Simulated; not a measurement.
# Nuclear frequencies near O₂⁻ on a Cl site in CaClF

ENDOR finds the frequencies at which the nuclei near an unpaired electron change their orientation. For O₂⁻ on a Cl site in CaClF at 342.9 mT they were computed as |ν ± A/2| from the Larmor frequencies ν and the hyperfine couplings A of density-functional theory, with the field along the principal axes of each nucleus in turn. A dotted line marks the bare Larmor frequency where the scale includes it. Quadrupole splittings are left out; in a real crystal they shift and divide the lines of ³⁵Cl further, at times by more than the hyperfine coupling does. Not all nuclei near the centre are drawn. The functional is PBE. Each row has its own scale. Atoms that lie as near to a neighbouring centre as to this one are left out.

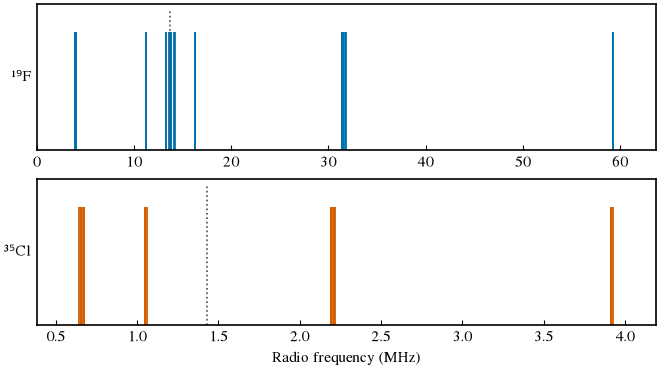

For ¹⁹F the nuclear Larmor frequency at this field is 13.74 MHz. The most strongly coupled one drawn (91.0 MHz along its principal axis of largest coupling) gives lines at 31.77 and 59.26 MHz, which lie on both sides of half the coupling and differ by twice the Larmor frequency. For ³⁵Cl the nuclear Larmor frequency at this field is 1.43 MHz. The largest principal coupling among those drawn, 4.99 MHz, gives lines at 1.06 and 3.93 MHz, which lie on both sides of half the coupling and differ by twice the Larmor frequency.

Wall times in the study that this comes from, which may hold more runs than are used here (Ca8Cl7O2F8, 25 atoms), on shared hosts:

| program | run | level | k-mesh | cutoff | hardware | wall time |
| --- | --- | --- | --- | --- | --- | --- |
| unnamed code | relaxation of atoms | PBE, spin-polarised | 2×2×2 | 420 eV | 4 threads of Intel Xeon Platinum 8488C (Sapphire Rapids) | 59 s |
| unnamed code | SCF | PBE, spin-polarised | 2×2×2 | 420 eV | 4 threads of Intel Xeon Platinum 8488C (Sapphire Rapids) | 14 s |
